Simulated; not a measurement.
# ScF3 (Pm-3m): a volume series of phonon spectra

Aim: how the vibrations of ScF3 shift with volume, and the expansion that follows.

Experimental results on record:
- volume expansion coefficient -24 1e-6/K near room temperature (given in “Descriptors for thermal expansion in solids”, 2017, arXiv:1701.03966)

Calculated with an electronic-structure code; DFT LDA, scalar-relativistic, plane waves, PAW.

Experimental background.

“Negative thermal expansion and local lattice distortion in the (Sc1-xTix)F3 and related solid solutions” (2016, arxiv:1612.02755) reports for ScF3, cubic ReO3-type, by synchrotron X-ray powder diffraction, structure refinement (undoped powder): lattice constant a (cubic lattice parameter a) 4.0115 ± 0.0001 Å [room-temperature value].

This is a report of a sequence of runs, with most program output left out.

## Step 1: Starting point

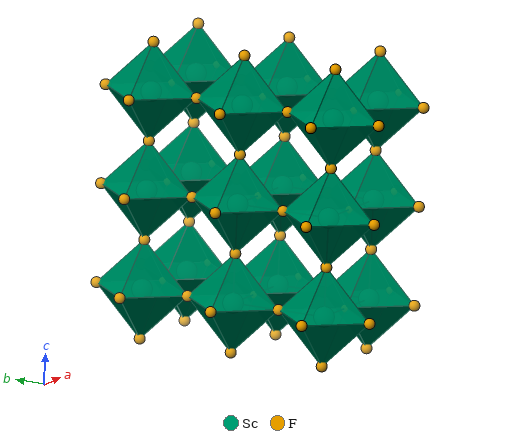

The starting structure, seen from a free direction (scandium teal, fluorine orange). 1×2×2 cells are drawn. Some periodic images of atoms are drawn too.

As a file:

```cif
data_structure
_symmetry_space_group_name_H-M 'Pm-3m'
_symmetry_Int_Tables_number 221
_cell_length_a 4.0125
_cell_length_b 4.0125
_cell_length_c 4.0125
_cell_angle_alpha 90.000
_cell_angle_beta 90.000
_cell_angle_gamma 90.000
_cell_volume 64.60
loop_
_atom_site_label
_atom_site_type_symbol
_atom_site_symmetry_multiplicity
_atom_site_Wyckoff_symbol
_atom_site_fract_x
_atom_site_fract_y
_atom_site_fract_z
_atom_site_occupancy
Sc1 Sc 1 a 0.00000 0.00000 0.00000 1
F1 F 3 d 0.50000 0.00000 0.00000 1
```

## Step 2: Probe on a coarse mesh

A cheap single point shows whether the cell is a metal or an insulator and how far it is from rest; that sets the k-mesh and the occupations of what follows.

input.yaml

```yaml
crystal:
  lattice:
    - [4.01245, 0.0, 0.0]
    - [0.0, 4.01245, 0.0]
    - [0.0, 0.0, 4.01245]
  atoms:
    - { symbol: Sc, position: [0.0, 0.0, 0.0] }
    - { symbol: F, position: [0.5, 0.0, 0.0] }
    - { symbol: F, position: [0.0, 0.5, 0.0] }
    - { symbol: F, position: [0.0, 0.0, 0.5] }
kpoints:
  mp_grid: { grid: [4, 4, 4] }
hamiltonian:
  xc: lda
scf:
  occupations: { method: gaussian, width: 0.1 }
output:
  forces: true
  stress: true
  eigenvalues: true
```

Launch:

```bash
dft run input.yaml --threads 4 --pin off --max-ram 8192MiB --backend cpu --events-out ev --progress --plain --runs-dir out
```

Wall time 0.41 s (4 threads of Intel Xeon Platinum 8559C (Emerald Rapids), shared host); peak memory 0.35 GiB; 0.93 s of CPU time.

A gap read on the k-mesh alone can miss the band edges.

Numbers from this step:

* pressure: -2.961 GPa
* gap on the k-mesh: 6.212 eV
* volume per atom: 16.15 Å³

The start is under -3.0 GPa at this level and looks like an insulator or semiconductor on this mesh.

## Step 3: Finding the static equilibrium

The vibrations must be taken about the equilibrium of this functional, not about the starting cell, so the structure is relaxed.

input.yaml, the sections that differ from step 2:

```yaml
kpoints:
  mp_grid: { grid: [6, 6, 6] }
scf:
  occupations: { method: gaussian, width: 0.02 }
output:
  forces: true
  stress: true
  eigenvalues: true
  write_density: true
  write_potential: true
  elf: true
  volumetric_format: npy
relax:
  adjacent_minimum: "off"
  f_tol: 0.005
  max_steps: 80
  cell: { stress_tol: 0.05 }
# crystal, hamiltonian: as in step 2
```

Wall time 2.1 s (4 threads); peak memory 0.41 GiB; 6.6 s of CPU time.

Relaxation path:

```csv
step,energy less that of the first step (eV),largest force component (eV/Å),pressure (GPa),volume (Å³)
1,0.0000,0.0000,-2.97,64.60
2,-0.0215,0.0000,-0.85,63.32
3,-0.0252,0.0000,0.03,62.82
4*,-0.0177,0.0000,-0.20,62.82
5,-0.0183,0.0000,0.00,62.71
6*,-0.0180,0.0000,-0.01,62.71
```

Relaxation steps marked * repeat the geometry before them on a plane-wave basis chosen anew for their cell, so energy and pressure can jump there.

Forces are held to the 48 operations that the run works with; a distortion that breaks them can't arise in this run.

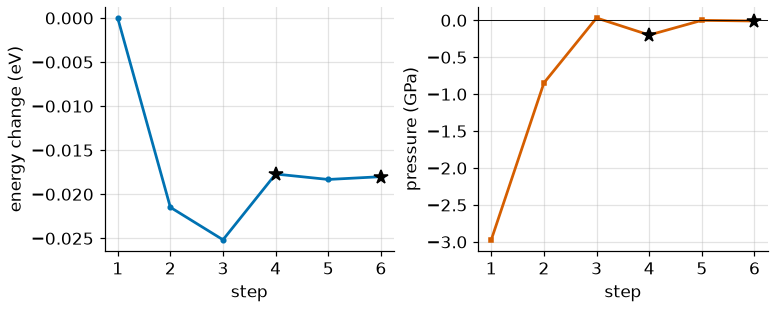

Energy and pressure along the relaxation. Stars mark steps on a basis chosen anew.

```csv
"conventional cell, symmetrised",before,after,change
a (Å),4.012,3.973,-1.0 %
b (Å),4.012,3.973,-1.0 %
c (Å),4.012,3.973,-1.0 %
volume (Å³/atom),16.15,15.68,-2.9 %
```

The relaxed structure:

```xyz
4
Lattice="3.9730 0.0000 0.0000 0.0000 3.9730 0.0000 0.0000 0.0000 3.9730" Properties=species:S:1:pos:R:3 pbc="T T T"
Sc    0.0000    0.0000    0.0000
F     1.9865    0.0000    0.0000
F     0.0000    1.9865    0.0000
F     0.0000    0.0000    1.9865
```

Numbers from this step:

| Property | Result |
| --- | --- |
| pressure | -0.01018 GPa |
| gap on the k-mesh | 6.363 eV |
| volume per atom | 15.68 Å³ |

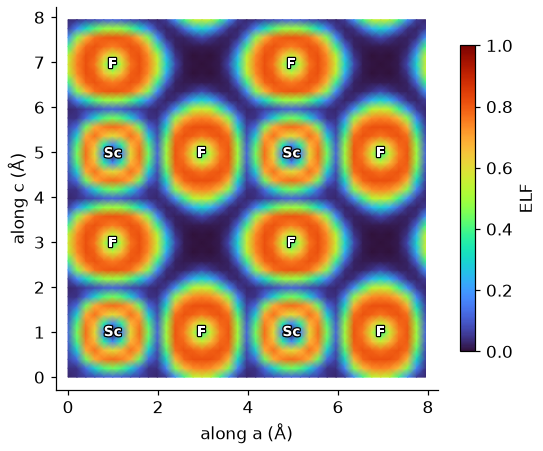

ELF in the ac plane at fractional y = 0.000, with atoms of Sc and F within 0.2 Å of it. It is the smooth field of the valence electrons, not physical close to the nuclei. The map starts off the cell's origin, so that atoms lie inside it.

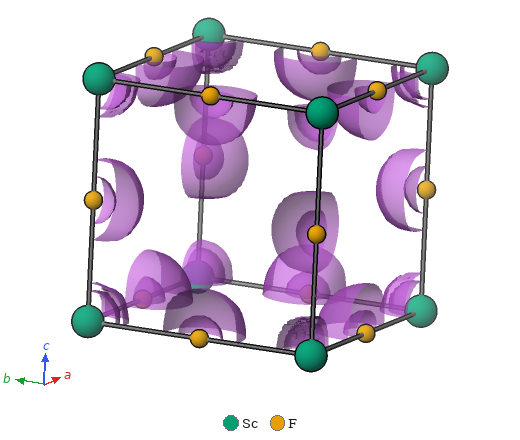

Surface of ELF = 0.74.

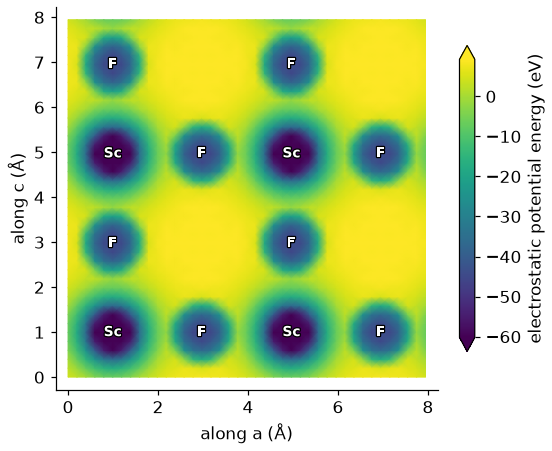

Electrostatic potential energy in the ac plane at fractional y = 0.000, with atoms of Sc and F within 0.2 Å of it. With pseudopotentials it is smooth inside the atoms' cores, unlike the true potential. The map starts off the cell's origin, so that atoms lie inside it.

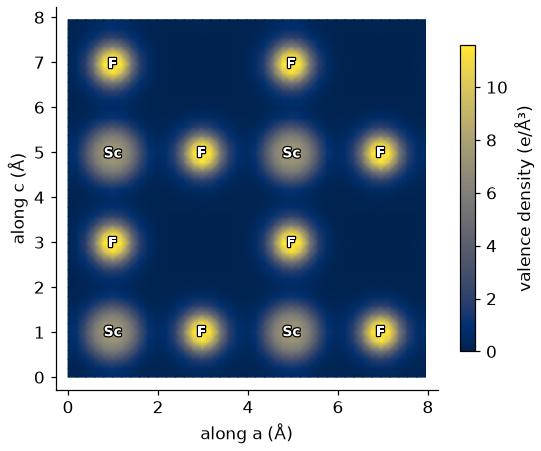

Valence density in the ac plane at fractional y = 0.000, with atoms of Sc and F within 0.2 Å of it. It is the smooth field of the valence electrons, not physical close to the nuclei. The map starts off the cell's origin, so that atoms lie inside it.

The relaxation ends with a pressure of -0.01 GPa.

## Step 4: Tight relaxation

The relaxation is repeated with tighter thresholds on force and stress, since phonons are sensitive to what is left; a change of mesh or smearing in the input moves the cell too.

input.yaml, the sections that differ from step 3:

```yaml
crystal:
  lattice:
    - [3.972977181, 0.0, 0.0]
    - [0.0, 3.972977181, 0.0]
    - [0.0, 0.0, 3.972977181]
  atoms:
    - { symbol: Sc, position: [0.0, 0.0, 0.0] }
    - { symbol: F, position: [0.5, 0.0, 0.0] }
    - { symbol: F, position: [0.0, 0.5, 0.0] }
    - { symbol: F, position: [0.0, 0.0, 0.5] }
scf:
  occupations: { method: fixed }
relax:
  adjacent_minimum: "off"
  f_tol: 0.001
  max_steps: 60
  cell: { stress_tol: 0.01 }
# kpoints, hamiltonian, output: as in step 3
```

The job ended after 1 s (4 threads; peak memory 0.38 GiB; 3.2 s of CPU time).

Little changed from the start: no atom moved by 0.005 Å and no cell edge by 0.1 %.

Numbers from this step:

| Quantity | Value |
| --- | --- |
| pressure | -0.003415 GPa |

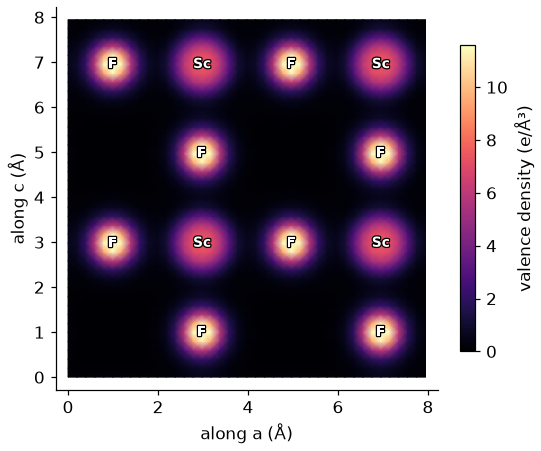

Valence density in the ac plane at fractional y = 0.000, with atoms of Sc and F within 0.2 Å of it. It is the smooth field of the valence electrons, not physical close to the nuclei. The map starts off the cell's origin, so that atoms lie inside it.

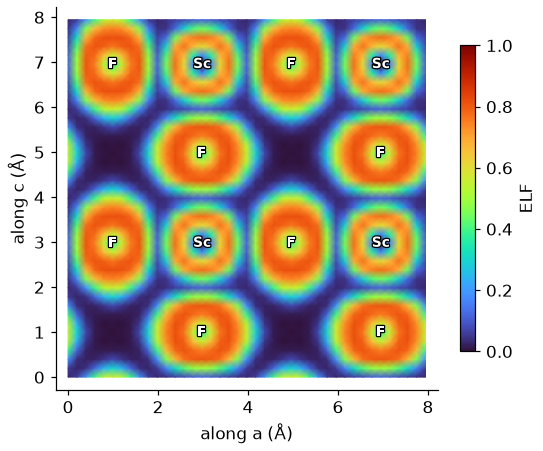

ELF in the ac plane at fractional y = 0.000, with atoms of Sc and F within 0.2 Å of it. It is the smooth field of the valence electrons, not physical close to the nuclei. The map starts off the cell's origin, so that atoms lie inside it.

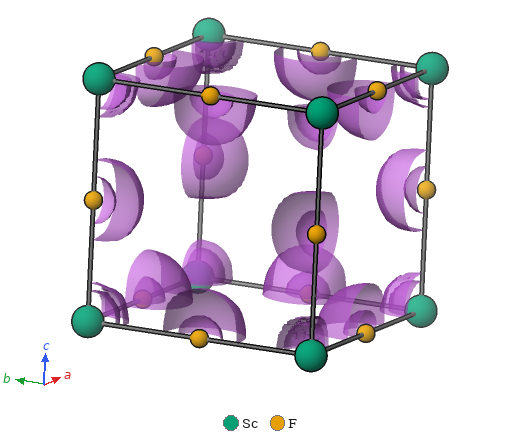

Surface of ELF = 0.74.

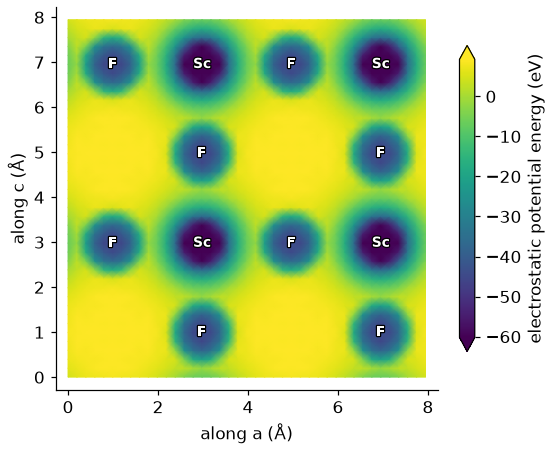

Electrostatic potential energy in the ac plane at fractional y = 0.000, with atoms of Sc and F within 0.2 Å of it. With pseudopotentials it is smooth inside the atoms' cores, unlike the true potential. The map starts off the cell's origin, so that atoms lie inside it.

The residual pressure is -0.0034 GPa, small enough for phonons.

## Step 5: Phonons, V/V0 1

The same q-mesh and k-mesh are kept at every volume, so that much of their error can cancel in the differences.

input.yaml

```yaml
crystal:
  lattice:
    - [3.9728937429, 0.0, 0.0]
    - [0.0, 3.9728937429, 0.0]
    - [0.0, 0.0, 3.9728937429]
  atoms:
    - { symbol: Sc, position: [0.0, 0.0, 0.0] }
    - { symbol: F, position: [0.5, 0.0, 0.0] }
    - { symbol: F, position: [0.0, 0.5, 0.0] }
    - { symbol: F, position: [0.0, 0.0, 0.5] }
kpoints:
  mp_grid: { grid: [6, 6, 6] }
hamiltonian:
  xc: lda
scf:
  occupations: { method: fixed }
output:
  eigenvalues: true
phonons:
  method: dfpt
  dielectric: true
  rigid_motions: translations
  qmesh: [2, 2, 2]
  temperatures: { t_max: 1000, t_step: 50 }
  qpath:
    path:
      - [[0.0, 0.0, 0.0], [0.0, 0.5, 0.0], [0.5, 0.5, 0.0], [0.0, 0.0, 0.0], [0.5, 0.5, 0.5], [0.0, 0.5, 0.0]]
      - [[0.5, 0.5, 0.5], [0.5, 0.5, 0.0]]
    npoints: 10
```

Run time: 28 s. Hardware: 4 threads; peak memory 0.73 GiB; 1.7 min of CPU time.

Numbers from this step:

* lowest frequency on the path: -14.69 cm⁻¹
* point group: m-3m
* highest frequency: 693.2 cm⁻¹

LO-TO term included. Phonon branches along the path, in cm⁻¹:

```csv
point,branch 1,branch 2,branch 3,branch 4,branch 9,branch 10,branch 11,branch 12
Γ,0,0,0,124,246,488,488,693
X,57,57,131,163,457,486,486,607
M,-13,106,151,151,422,484,487,638
Γ,0,0,0,124,246,488,488,693
R,-15,-15,-15,234,403,486,486,663
X,57,57,131,163,457,486,486,607
jump to R,-15,-15,-15,234,403,486,486,663
M,-13,106,151,151,422,484,487,638
```

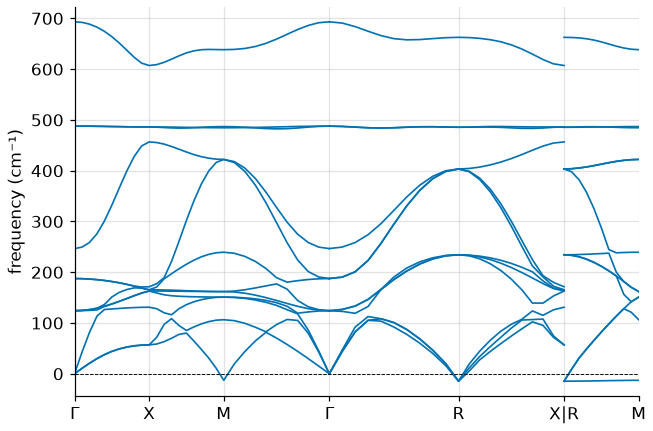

Phonon branches along the path.

The phonon density of states has structure finer than the step of the table below, so its rows give means over 50 cm⁻¹, whole bins alone (the curve runs from -15 to 695 cm⁻¹). Peaks (cm⁻¹: height): 105.0: 0.0588, 485.0: 0.2, 655.0: 0.0311.

Tetrahedra on 16 16 16, mean over bins of 10 cm⁻¹. The phonon density of states by wavenumber; means over each step:

```csv
wavenumber (cm⁻¹),phonon density of states (1/cm⁻¹/cell)
50,0.0140
100,0.0397
150,0.0372
200,0.0395
250,0.0134
300,0.00785
350,0.00897
400,0.0149
450,0.00304
500,0.04
550,0
600,9.1e-4
650,0.0181
```

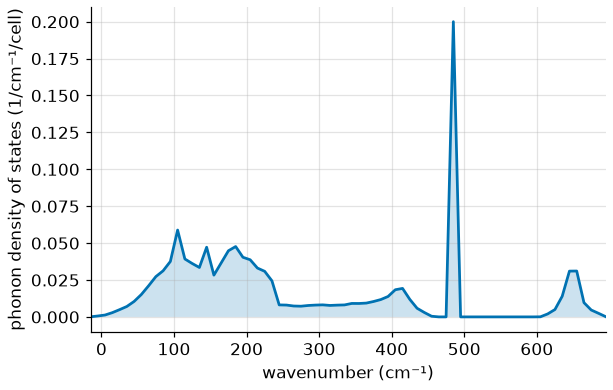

Phonon density of states, plotted against wavenumber.

The modes has structure finer than the step of the table below, so its rows give means over 50 cm⁻¹, whole bins alone (the curve runs from -11.4 to 722 cm⁻¹). Peaks (cm⁻¹: height): F 103.9: 0.0454, 486.7: 0.123, 648.1: 0.0267; Sc 103.9: 0.00554, 210.0: 0.00843, 260.7: 0.0114, 311.4: 0.0120, 362.2: 0.0114, 417.5: 0.0168, 486.7: 0.0207.

Phonopy on the run's constants, 15x15x15 mesh, Gaussian sigma 5.2 cm⁻¹. Table of modes by wavenumber; means over each step; values in 1/cm⁻¹/cell:

```csv
wavenumber (cm⁻¹),F,Sc
50,0.0121,0.00200
100,0.0349,0.00450
150,0.0339,0.00371
200,0.0328,0.00734
250,0.00825,0.00552
300,0.00183,0.00543
350,0.00168,0.00681
400,0.00133,0.0130
450,0.00190,0.00341
500,0.0326,0.00547
550,0,0
600,9.7e-4,6.2e-5
650,0.0156,0.00227
```

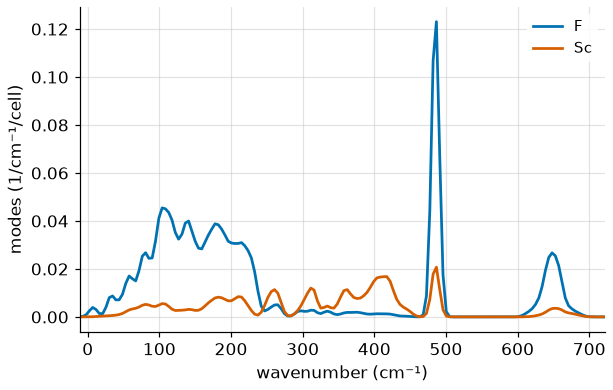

Modes against wavenumber.

Born charge (rows field, columns displacement) (e), principal values of the symmetric part by kind of site:

```csv
atom,atoms with these values,low,middle,high,mean
Sc1,1,3.98,3.98,3.98,3.98
F2,3,-2.70,-0.64,-0.64,-1.33
```

In full for Sc1:

```
3.98 0.00 0.00
0.00 3.98 0.00
0.00 0.00 3.98
```

ε∞:

```
2.28 0.00 0.00
0.00 2.28 0.00
0.00 0.00 2.28
```

No LO-TO term. Modes at Γ, with each element's share of the kinetic energy:

```csv
mode,frequency (cm⁻¹),symmetry,Sc %,F %
1,0.0,T1u,44,56
2,0.0,T1u,44,56
3,0.0,T1u,44,56
4,124.1,T2u,0,100
5,124.1,T2u,0,100
6,124.1,T2u,0,100
7,187.5,T1u,36,64
8,187.5,T1u,36,64
9,187.5,T1u,36,64
10,487.7,T1u,20,80
11,487.7,T1u,20,80
12,487.7,T1u,20,80
```

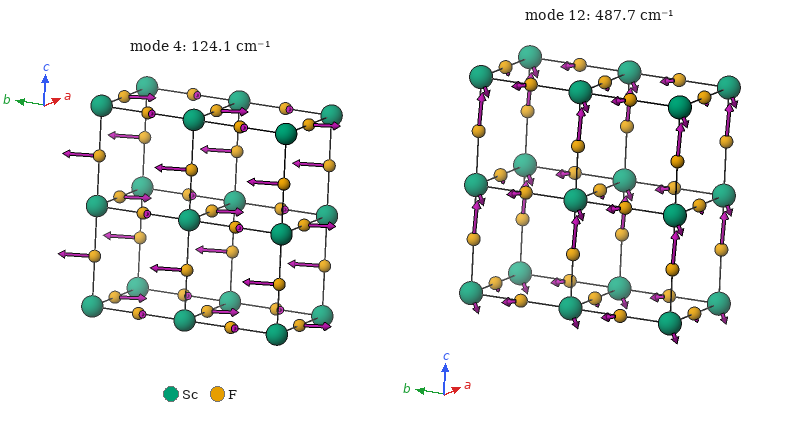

Displacement patterns of modes 4 and 12 at Γ; arrows are exaggerated. 1×2×2 cells are drawn. Some periodic images of atoms are drawn too.

The lowest solved frequency is -14.7 cm⁻¹, so the cell is unstable here and gives no valid free energy.

## Step 6: Single point at a scaled cell, V/V0 1.015

Symmetry fixes every atom, so a single point at the scaled cell gives the energy and pressure of this member.

The cell differs from the one that the last finished run ended in (a 3.973 → 3.993 Å, b 3.973 → 3.993 Å, c 3.973 → 3.993 Å).

input.yaml, the sections that differ from step 5:

```yaml
crystal:
  lattice:
    - [3.9926597088, 0.0, 0.0]
    - [0.0, 3.9926597088, 0.0]
    - [0.0, 0.0, 3.9926597088]
  atoms:
    - { symbol: Sc, position: [0.0, 0.0, 0.0] }
    - { symbol: F, position: [0.5, 0.0, 0.0] }
    - { symbol: F, position: [0.0, 0.5, 0.0] }
    - { symbol: F, position: [0.0, 0.0, 0.5] }
output:
  forces: true
  stress: true
  eigenvalues: true
# kpoints, hamiltonian, scf: as in step 5
# phonons: removed
```

Elapsed: 0.42 s, on 4 threads; peak memory 0.38 GiB.

Numbers from this step:

- pressure: -1.538 GPa
- gap on the k-mesh: 6.288 eV
- volume per atom: 15.91 Å³

At this level the gap is 6.29 eV on the k-mesh of the self-consistent run, which can miss the band edges.

## Step 7: Phonons, V/V0 1.015

Phonons at this volume give one point of F(V, T); meshes stay fixed along the series.

input.yaml, the sections that differ from step 6:

```yaml
output:
  eigenvalues: true
phonons:
  method: dfpt
  dielectric: true
  rigid_motions: translations
  qmesh: [2, 2, 2]
  temperatures: { t_max: 1000, t_step: 50 }
  qpath:
    path:
      - [[0.0, 0.0, 0.0], [0.0, 0.5, 0.0], [0.5, 0.5, 0.0], [0.0, 0.0, 0.0], [0.5, 0.5, 0.5], [0.0, 0.5, 0.0]]
      - [[0.5, 0.5, 0.5], [0.5, 0.5, 0.0]]
    npoints: 10
# crystal, kpoints, hamiltonian, scf: as in step 6
```

Wall time 27 s (4 threads); peak memory 0.72 GiB; 97 s of CPU time.

LO-TO term included. The phonon branches at the labelled points (cm⁻¹):

```csv
point,branch 1,branch 2,branch 3,branch 4,branch 9,branch 10,branch 11,branch 12
Γ,0,0,0,131,249,465,465,675
X,60,60,137,167,450,463,463,590
M,44,111,154,154,415,461,467,622
Γ,0,0,0,131,249,465,465,675
R,44,44,44,235,396,466,466,646
X,60,60,137,167,450,463,463,590
jump to R,44,44,44,235,396,466,466,646
M,44,111,154,154,415,461,467,622
```

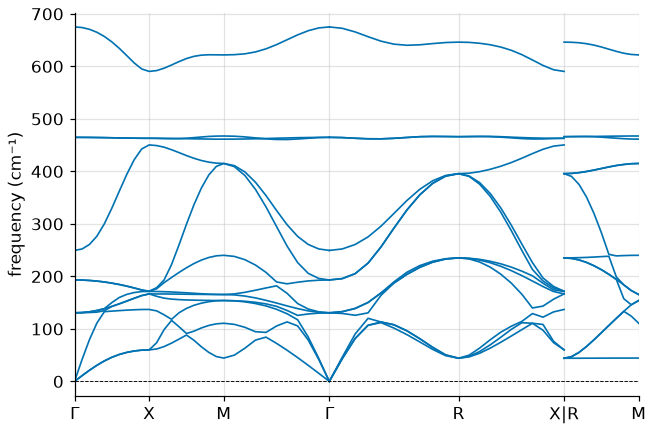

Phonon branches along the path.

No mode is imaginary beyond numerical noise at the solved wavevectors. The highest zone-centre mode (no LO–TO term) moved by -4.7 % for a volume change of +1.5 %.

(Part 1 of 2 ends here.)

[Logs are printed without paths, hosts, clocks, repeated set-up lines and the standing remarks that a program may print on its own settings, such as how far it seeks lower states.]

[Hosts, paths, dates, database ids (printed as entryN), source tags and the programs' standing remarks are cut or masked in the printed files.]

[A step with changed settings may run another functional than the one named; its input shows which.]

[Of the runs on displaced cells, only some may be shown.]
